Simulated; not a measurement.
**GaSiH$_{5}$Se: molecular dynamics (part 1 of 2)**

The run: molecular dynamics of GaSiH$_{5}$Se, SMILES [SiH3][Se][GaH2]. Method and program: RKS PBE/def2-SVP.

The geometry comes from this level: PBE0-D4/def2-TZVP. Figures and captions count atoms from 1; the log counts them from 0 in places.

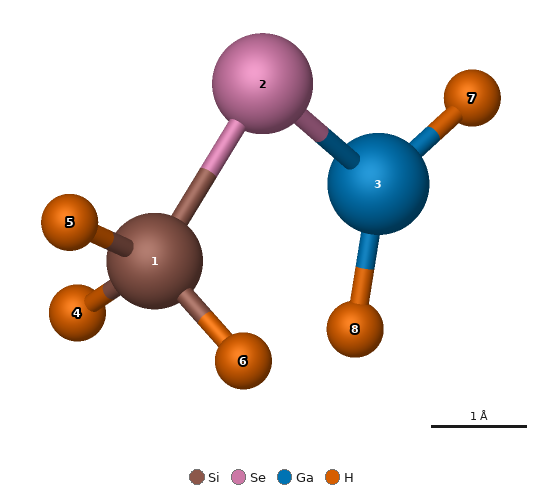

Fig. 1: The starting structure (ball-and-stick view, seen at a tilt; atoms are numbered from 1 in the order of the input). Sticks mark near contacts. Bond lengths as drawn: Ga–H 1.56 Å, Ga–Se 2.32 Å, H–Si 1.48 Å and Se–Si 2.28 Å.

Input file:
```yaml
crystal:
  periodic: [false, false, false]
  atoms:
    - {symbol: Si, position_ang: [-0.807416, 1.059727, -0.642134]}
    - {symbol: Se, position_ang: [1.419604, 0.629775, -0.397310]}
    - {symbol: Ga, position_ang: [1.137019, -1.337327, 0.809390]}
    - {symbol: H, position_ang: [-1.482506, -0.035675, -1.382231]}
    - {symbol: H, position_ang: [-0.920332, 2.321612, -1.414863]}
    - {symbol: H, position_ang: [-1.464918, 1.227575, 0.678057]}
    - {symbol: H, position_ang: [2.445479, -2.065639, 1.244765]}
    - {symbol: H, position_ang: [-0.326930, -1.800049, 1.104326]}
basis:
  gaussian: {orbitals: def2-SVP}
hamiltonian: {xc: {name: PBE}}
md: {timestep: 1 fs, n_steps: 30, ensemble: nve, temperature: 700, initial_velocities: maxwell_boltzmann, seed: 794}
```

Machine: 4 threads of Intel Xeon @ 2.50GHz, 15 GiB of memory available, shared host.

Command:
```bash
dft run in.yaml --threads 4 --pin off --events-out ev --progress --plain --max-ram 10444MiB
```

Log:
```
Functional definition: PBE
  name "PBE"
  cite "Perdew, Burke & Ernzerhof, Phys. Rev. Lett. 77, 3865 (1996) doi:10.1103/PhysRevLett.77.3865"
  parent pbe
  parameter kappa = 0.804
  parameter beta = 0.06672455060314922
  exchange = pbe_x(kappa = kappa, mu = beta*pi^2/3)
  correlation = pbe_c(beta = beta)
1187 factors; their error is unknown
mean field evaluation 1: about -125646.6695 eV, gradient 3.3e1 eV
mean field evaluation 2: about -125645.8940 eV, gradient 4.5e1 eV
mean field evaluation 4: about -125648.5306 eV, gradient 2.9e0 eV
mean field evaluation 8: about -125648.5570 eV, gradient 4.2e-2 eV
mean field evaluation 16: about -125648.4115 eV, gradient 4.1e-5 eV
mean field -125648.41145024 eV, -4617.4939532441 hartree, gradient 4.1e-5 eV, S^2 0.000000; 0 other end points of the search recorded, 0 dependent functions left out
the calculation of the forces begins
reference -125648.41148959 eV, -4617.4939546902 hartree; 42, 42 occupied and 65, 65 virtual orbitals, 1187 factors
md step     0: t =     0.00 fs  T =   700.0 K  F+E_penalty+E_count = -125648.41145024 eV  E_kin = 0.542892 eV  conserved = -125647.86855824 eV  (25 SCF iters)
these checks for a lower state are left out or cut short: starts, cluster_reference, orbital_swaps, neighbouring_geometries, increment
1187 factors; their error is unknown
mean field -125648.38887582 eV, -4617.4931236497 hartree, gradient 2.3e-5 eV, S^2 0.000000; 0 other end points of the search recorded, 0 dependent functions left out
the calculation of the forces begins
reference -125648.38891511 eV, -4617.4931250932 hartree; 42, 42 occupied and 65, 65 virtual orbitals, 1187 factors
md step     1: t =     1.00 fs  T =   671.9 K  F+E_penalty+E_count = -125648.38887582 eV  E_kin = 0.521082 eV  conserved = -125647.86779417 eV  (28 SCF iters)
[... from here on the SCF iterations and repeated set-up lines of each step are left out, up to the last step ...]
md step     2: t =     2.00 fs  T =   640.3 K  F+E_penalty+E_count = -125648.36379976 eV  E_kin = 0.496567 eV  conserved = -125647.86723274 eV  (27 SCF iters)
md step     3: t =     3.00 fs  T =   615.5 K  F+E_penalty+E_count = -125648.34464584 eV  E_kin = 0.477381 eV  conserved = -125647.86726450 eV  (28 SCF iters)
md step     4: t =     4.00 fs  T =   597.4 K  F+E_penalty+E_count = -125648.33112483 eV  E_kin = 0.463334 eV  conserved = -125647.86779060 eV  (28 SCF iters)
md step     5: t =     5.00 fs  T =   576.7 K  F+E_penalty+E_count = -125648.31558591 eV  E_kin = 0.447247 eV  conserved = -125647.86833932 eV  (28 SCF iters)
md step     6: t =     6.00 fs  T =   543.4 K  F+E_penalty+E_count = -125648.28991195 eV  E_kin = 0.421425 eV  conserved = -125647.86848701 eV  (29 SCF iters)
md step     7: t =     7.00 fs  T =   494.8 K  F+E_penalty+E_count = -125648.25189168 eV  E_kin = 0.383746 eV  conserved = -125647.86814579 eV  (29 SCF iters)
md step     8: t =     8.00 fs  T =   437.3 K  F+E_penalty+E_count = -125648.20671720 eV  E_kin = 0.339187 eV  conserved = -125647.86752975 eV  (28 SCF iters)
md step     9: t =     9.00 fs  T =   382.8 K  F+E_penalty+E_count = -125648.16385987 eV  E_kin = 0.296903 eV  conserved = -125647.86695685 eV  (28 SCF iters)
md step    10: t =    10.00 fs  T =   342.4 K  F+E_penalty+E_count = -125648.13220610 eV  E_kin = 0.265532 eV  conserved = -125647.86667421 eV  (28 SCF iters)
md step    11: t =    11.00 fs  T =   321.6 K  F+E_penalty+E_count = -125648.11616572 eV  E_kin = 0.249388 eV  conserved = -125647.86677791 eV  (30 SCF iters)
md step    12: t =    12.00 fs  T =   318.4 K  F+E_penalty+E_count = -125648.11416247 eV  E_kin = 0.246973 eV  conserved = -125647.86718948 eV  (30 SCF iters)
md step    13: t =    13.00 fs  T =   325.2 K  F+E_penalty+E_count = -125648.11988105 eV  E_kin = 0.252197 eV  conserved = -125647.86768422 eV  (28 SCF iters)
md step    14: t =    14.00 fs  T =   332.5 K  F+E_penalty+E_count = -125648.12583152 eV  E_kin = 0.257861 eV  conserved = -125647.86797051 eV  (28 SCF iters)
md step    15: t =    15.00 fs  T =   335.2 K  F+E_penalty+E_count = -125648.12783007 eV  E_kin = 0.259971 eV  conserved = -125647.86785936 eV  (28 SCF iters)
md step    16: t =    16.00 fs  T =   335.7 K  F+E_penalty+E_count = -125648.12778205 eV  E_kin = 0.260350 eV  conserved = -125647.86743193 eV  (28 SCF iters)
md step    17: t =    17.00 fs  T =   341.9 K  F+E_penalty+E_count = -125648.13224729 eV  E_kin = 0.265201 eV  conserved = -125647.86704672 eV  (26 SCF iters)
md step    18: t =    18.00 fs  T =   361.0 K  F+E_penalty+E_count = -125648.14704114 eV  E_kin = 0.279996 eV  conserved = -125647.86704512 eV  (27 SCF iters)
md step    19: t =    19.00 fs  T =   393.0 K  F+E_penalty+E_count = -125648.17221001 eV  E_kin = 0.304773 eV  conserved = -125647.86743743 eV  (27 SCF iters)
md step    20: t =    20.00 fs  T =   430.5 K  F+E_penalty+E_count = -125648.20182732 eV  E_kin = 0.333885 eV  conserved = -125647.86794237 eV  (27 SCF iters)
md step    21: t =    21.00 fs  T =   464.0 K  F+E_penalty+E_count = -125648.22813145 eV  E_kin = 0.359852 eV  conserved = -125647.86827942 eV  (28 SCF iters)
md step    22: t =    22.00 fs  T =   486.8 K  F+E_penalty+E_count = -125648.24587162 eV  E_kin = 0.377534 eV  conserved = -125647.86833760 eV  (29 SCF iters)
md step    23: t =    23.00 fs  T =   497.7 K  F+E_penalty+E_count = -125648.25417101 eV  E_kin = 0.386017 eV  conserved = -125647.86815383 eV  (29 SCF iters)
md step    24: t =    24.00 fs  T =   500.5 K  F+E_penalty+E_count = -125648.25598543 eV  E_kin = 0.388130 eV  conserved = -125647.86785494 eV  (29 SCF iters)
md step    25: t =    25.00 fs  T =   500.9 K  F+E_penalty+E_count = -125648.25607261 eV  E_kin = 0.388468 eV  conserved = -125647.86760480 eV  (29 SCF iters)
md step    26: t =    26.00 fs  T =   503.9 K  F+E_penalty+E_count = -125648.25835125 eV  E_kin = 0.390805 eV  conserved = -125647.86754641 eV  (28 SCF iters)
md step    27: t =    27.00 fs  T =   510.5 K  F+E_penalty+E_count = -125648.26367910 eV  E_kin = 0.395952 eV  conserved = -125647.86772740 eV  (28 SCF iters)
md step    28: t =    28.00 fs  T =   517.2 K  F+E_penalty+E_count = -125648.26918036 eV  E_kin = 0.401126 eV  conserved = -125647.86805392 eV  (28 SCF iters)
md step    29: t =    29.00 fs  T =   517.6 K  F+E_penalty+E_count = -125648.26976363 eV  E_kin = 0.401452 eV  conserved = -125647.86831132 eV  (28 SCF iters)
these checks for a lower state are left out or cut short: starts, cluster_reference, orbital_swaps, neighbouring_geometries, increment
1187 factors; their error is unknown
mean field -125648.26144424 eV, -4617.4884406254 hartree, gradient 2.5e-5 eV, S^2 0.000000; 0 other end points of the search recorded, 0 dependent functions left out
the calculation of the forces begins
reference -125648.26148297 eV, -4617.4884420487 hartree; 42, 42 occupied and 65, 65 virtual orbitals, 1187 factors
1187 factors; their error is unknown
mean field evaluation 256: about -125648.2614 eV, gradient 1.6e-2 eV
mean field -125648.26144424 eV, -4617.4884406254 hartree, gradient 2.5e-5 eV, S^2 0.000000; 1 other end points of the search recorded, 0 dependent functions left out
the calculation of the forces begins
reference -125648.26148297 eV, -4617.4884420487 hartree; 42, 42 occupied and 65, 65 virtual orbitals, 1187 factors
md step    30: t =    30.00 fs  T =   506.9 K  F+E_penalty+E_count = -125648.26144424 eV  E_kin = 0.393164 eV  conserved = -125647.86828070 eV  (26 SCF iters)
```

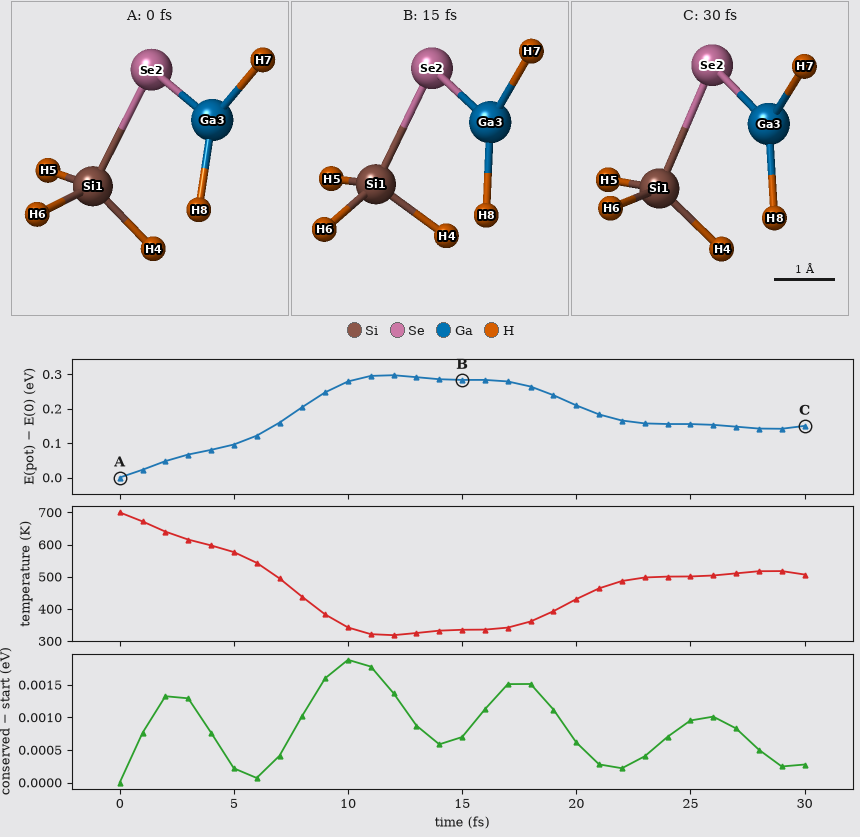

Fig. 2: Frames of the molecular dynamics (ball-and-stick, seen at a tilt) above the curves, on which the letters mark them. The trajectory kept here has 31 frames over 30 fs. The temperature starts at 700 K, ranges from 318 to 700 K and averages 450 K over the second half. The potential energy ends 0.150 eV above its first value. The conserved quantity stays within 0.0019 eV. After an unweighted best fit of the last frame on the first, the root-mean-square displacement is 0.25 Å.

```
Total energy: -125648.26148297 eV, -4617.4884420487 hartree
Atom 0 at    -0.786563     0.871852    -0.514446 Å, force     0.053675     0.354634    -0.193608 eV/Å
Atom 1 at     1.491192     0.663125    -0.427902 Å, force     0.175799    -0.221712     0.042455 eV/Å
Atom 2 at     1.049024    -1.288669     0.783806 Å, force     0.715921    -0.791213     0.646104 eV/Å
Atom 3 at    -1.423437    -0.222729    -1.300772 Å, force    -0.143036    -0.178785    -0.002867 eV/Å
Atom 4 at    -1.043416     2.165758    -1.213996 Å, force    -0.154727     0.199879    -0.009150 eV/Å
Atom 5 at    -1.261796     0.923004     0.900659 Å, force    -0.316857     0.006094     0.045654 eV/Å
Atom 6 at     2.264742    -1.975958     1.642661 Å, force    -0.446433     0.355764    -0.432503 eV/Å
Atom 7 at    -0.388220    -1.986100     0.810184 Å, force     0.115658     0.275339    -0.096085 eV/Å
Dipole moment:    -0.178243    -0.044074     0.011306 e Å
```

Trajectory as extended XYZ (Å, eV, eV/Å), 31 frames, from step=0 to step=30:
```
8
Properties=species:S:1:pos:R:3:forces:R:3 step=0 time_fs=0.0 energy=-125648.41145 temperature=700.0
Si   -0.8074    1.0597   -0.6421   -0.0192  -0.0222   0.0139
Se    1.4196    0.6298   -0.3973    0.4156   0.1153  -0.0741
Ga    1.1370   -1.3373    0.8094    0.0001  -0.0767   0.0467
H    -1.4825   -0.0357   -1.3822   -0.1780  -0.2353  -0.1789
H    -0.9203    2.3216   -1.4149   -0.0325   0.2909  -0.1781
H    -1.4649    1.2276    0.6781   -0.1742   0.0541   0.2930
H     2.4455   -2.0656    1.2448    0.1605  -0.0723   0.0430
H    -0.3269   -1.8000    1.1043   -0.1723  -0.0537   0.0344
8
Properties=species:S:1:pos:R:3:forces:R:3 step=1 time_fs=1.0 energy=-125648.38888 temperature=671.9
Si   -0.8010    1.0539   -0.6348   -0.0386  -0.1710  -0.1415
Se    1.4204    0.6303   -0.3987    0.4861   0.1533  -0.0256
Ga    1.1338   -1.3355    0.8087   -0.1304   0.0588  -0.0629
H    -1.4545   -0.0520   -1.3739   -0.2045  -0.2657  -0.2244
H    -0.9320    2.3041   -1.4067   -0.0306   0.4383  -0.2725
H    -1.4931    1.2106    0.6559   -0.2157   0.0829   0.5256
H     2.4409   -2.0334    1.2360    0.3534  -0.2091   0.1351
H    -0.3321   -1.7936    1.0719   -0.2197  -0.0875   0.0662
8
Properties=species:S:1:pos:R:3:forces:R:3 step=2 time_fs=2.0 energy=-125648.36380 temperature=640.3
Si   -0.7945    1.0481   -0.6276   -0.1442  -0.2790  -0.2731
Se    1.4213    0.6309   -0.4002    0.5579   0.1933   0.0214
Ga    1.1306   -1.3336    0.8081   -0.2558   0.1514  -0.1483
H    -1.4284   -0.0709   -1.3678   -0.1988  -0.2381  -0.2302
H    -0.9440    2.2907   -1.4012   -0.0234   0.5026  -0.3170
H    -1.5233    1.1944    0.6388   -0.2100   0.0959   0.6451
H     2.4397   -2.0032    1.2285    0.5020  -0.3161   0.2116
H    -0.3393   -1.7879    1.0402   -0.2279  -0.1101   0.0905
8
Properties=species:S:1:pos:R:3:forces:R:3 step=3 time_fs=3.0 energy=-125648.34465 temperature=615.5
Si   -0.7881    1.0422   -0.6204   -0.3546  -0.3276  -0.3699
Se    1.4222    0.6315   -0.4016    0.6313   0.2342   0.0659
Ga    1.1274   -1.3317    0.8074   -0.3420   0.1855  -0.1999
H    -1.4042   -0.0921   -1.3639   -0.1674  -0.1558  -0.1980
H    -0.9562    2.2821   -1.3987   -0.0060   0.4687  -0.2999
H    -1.5555    1.1791    0.6278   -0.1362   0.0930   0.6318
H     2.4433   -1.9760    1.2231    0.5689  -0.3770   0.2610
H    -0.3487   -1.7833    1.0093   -0.1939  -0.1211   0.1090
8
Properties=species:S:1:pos:R:3:forces:R:3 step=4 time_fs=4.0 energy=-125648.33112 temperature=597.4
Si   -0.7818    1.0361   -0.6134   -0.6589  -0.3155  -0.4356
Se    1.4232    0.6322   -0.4030    0.7062   0.2744   0.1075
Ga    1.1241   -1.3298    0.8067   -0.3623   0.1577  -0.2144
H    -1.3816   -0.1148   -1.3618   -0.1221  -0.0343  -0.1376
H    -0.9685    2.2781   -1.3990    0.0233   0.3471  -0.2258
H    -1.5890    1.1647    0.6229    0.0048   0.0784   0.5050
H     2.4523   -1.9524    1.2201    0.5321  -0.3859   0.2766
H    -0.3600   -1.7799    0.9795   -0.1231  -0.1219   0.1243
8
Properties=species:S:1:pos:R:3:forces:R:3 step=5 time_fs=5.0 energy=-125648.31559 temperature=576.7
Si   -0.7758    1.0300   -0.6065   -1.0192  -0.2577  -0.4840
Se    1.4243    0.6328   -0.4044    0.7820   0.3123   0.1460
Ga    1.1207   -1.3278    0.8060   -0.3089   0.0789  -0.1964
H    -1.3602   -0.1377   -1.3611   -0.0759   0.1038  -0.0633
H    -0.9806    2.2773   -1.4016    0.0627   0.1692  -0.1131
H    -1.6225    1.1511    0.6229    0.1908   0.0585   0.3118
H     2.4665   -1.9325    1.2198    0.3957  -0.3496   0.2600
H    -0.3724   -1.7776    0.9508   -0.0272  -0.1155   0.1389
8
Properties=species:S:1:pos:R:3:forces:R:3 step=6 time_fs=6.0 energy=-125648.28991 temperature=543.4
Si   -0.7701    1.0237   -0.5998   -1.3852  -0.1764  -0.5282
Se    1.4255    0.6336   -0.4058    0.8572   0.3465   0.1816
Ga    1.1173   -1.3259    0.8052   -0.1941  -0.0303  -0.1566
H    -1.3395   -0.1597   -1.3610   -0.0395   0.2354   0.0103
H    -0.9920    2.2782   -1.4052    0.1069  -0.0253   0.0137
H    -1.6541    1.1380    0.6258    0.3888   0.0392   0.1053
H     2.4844   -1.9160    1.2220    0.1873  -0.2839   0.2195
H    -0.3851   -1.7764    0.9235    0.0787  -0.1052   0.1544
8
Properties=species:S:1:pos:R:3:forces:R:3 step=7 time_fs=7.0 energy=-125648.25189 temperature=494.8
Si   -0.7649    1.0174   -0.5933   -1.7113  -0.0915  -0.5745
Se    1.4267    0.6343   -0.4071    0.9298   0.3760   0.2146
Ga    1.1139   -1.3240    0.8044   -0.0426  -0.1472  -0.1076
H    -1.3192   -0.1795   -1.3608   -0.0198   0.3417   0.0711
H    -1.0025    2.2789   -1.4086    0.1495  -0.2012   0.1314
H    -1.6821    1.1253    0.6297    0.5679   0.0241  -0.0730
H     2.5041   -1.9022    1.2263   -0.0529  -0.2077   0.1668
H    -0.3971   -1.7763    0.8977    0.1794  -0.0942   0.1712
8
Properties=species:S:1:pos:R:3:forces:R:3 step=8 time_fs=8.0 energy=-125648.20672 temperature=437.3
Si   -0.7603    1.0111   -0.5870   -1.9644  -0.0165  -0.6226
Se    1.4281    0.6351   -0.4085    0.9975   0.3999   0.2453
Ga    1.1105   -1.3220    0.8036    0.1204  -0.2532  -0.0601
H    -1.2991   -0.1960   -1.3599   -0.0203   0.4098   0.1109
H    -1.0115    2.2776   -1.4109    0.1846  -0.3334   0.2234
H    -1.7046    1.1128    0.6330    0.7062   0.0147  -0.1985
H     2.5233   -1.8903    1.2322   -0.2865  -0.1362   0.1127
H    -0.4073   -1.7770    0.8735    0.2626  -0.0851   0.1889
```

Run time: the run behind this (8 atoms in its input) needed 30 s (wall time) on 4 threads of Intel Xeon Platinum 8175M. The machine was shared with other jobs. The program was a development build.
